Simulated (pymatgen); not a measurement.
# H₃S in two crystal structures

H₃S is shown here in two structures: triclinic P1 with a = 6.656 Å, b = 8.143 Å, c = 8.258 Å, α = 90.0°, β = 90.3° and γ = 90.1°, and orthorhombic Cccm with a = 12.616 Å, b = 12.945 Å and c = 5.282 Å; both cells were computed by DFT. Both X-ray powder patterns were calculated from the crystal structure from 2° to 20° for Cu Kα₁ radiation (1.5406 Å) (kinematic theory, neutral, spherical atoms, B factors of 1.7 to 2.4 Å²). Lines under 1 % of the strongest are left out.

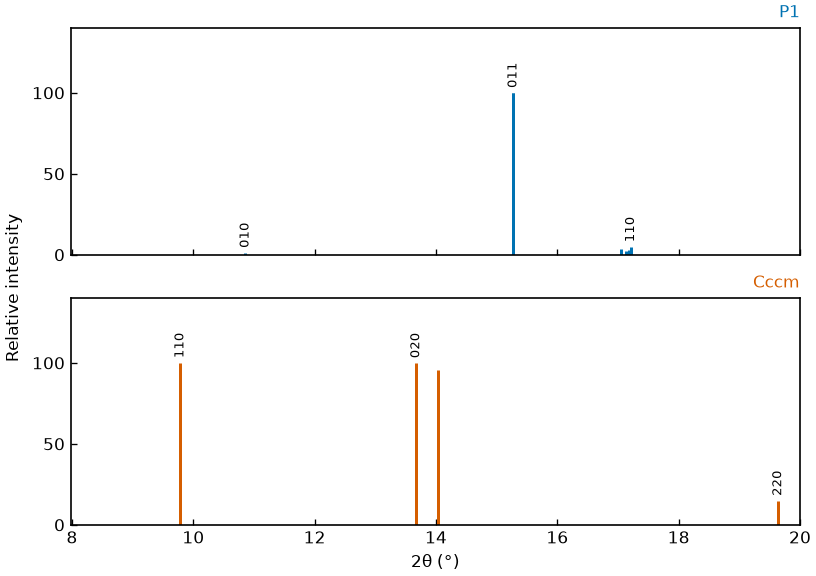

A line at 15.27° (100 %) points to P1: Cccm has none within 0.6° of it. A line at 9.78° (100 %) points to Cccm: P1 has none within 0.6° of it. The P1 form takes 14.0 Å³ an atom, the Cccm form 13.5 Å³. The simulation doesn't tell which of the two is stable.

Run times and hardware (pymatgen, X-ray powder pattern, H3S): 2 runs, 1.5 s each, on 1 thread of Arm Neoverse V1, shared host.
